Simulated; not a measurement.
# Which axis? Three views of Cu₂SnHgS₄

Cu₂SnHgS₄ in the tetragonal space group I4̄2m, with a = 5.586 Å and c = 10.937 Å. The picture shows the structure after relaxing cell and atoms with r²SCAN.

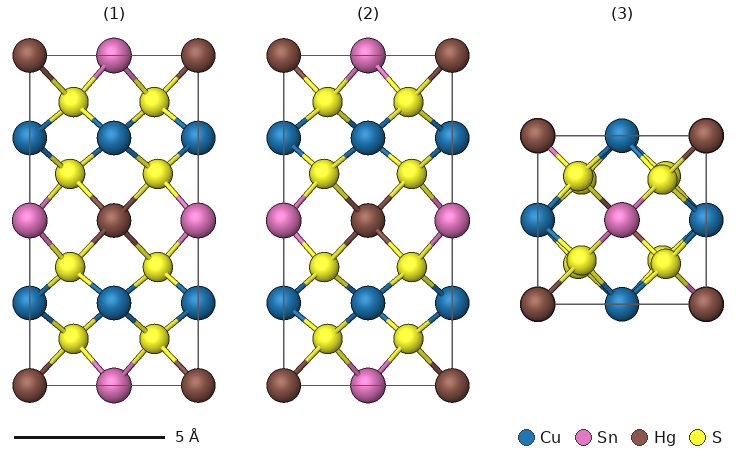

**Which panel looks down c?** Panel (3). Down c the outline of a tetragonal cell is a square, 5.59 Å on a side. The other two show rectangles of 5.59 by 10.94 Å.

Atoms that lie behind one another merge in such a view: the 31 balls drawn show at 23 places down a, 23 places down b and 17 places down c.

The structure is taken as given: this run doesn't tell whether it is the form that the compound takes at room conditions.

The run (cell relaxation, r2SCAN, Cu2SnHgS4, 8 atoms, k-mesh 8×8×8, cutoff 500 eV) took 2.8 min on 4 threads of Arm Neoverse V1, shared host.
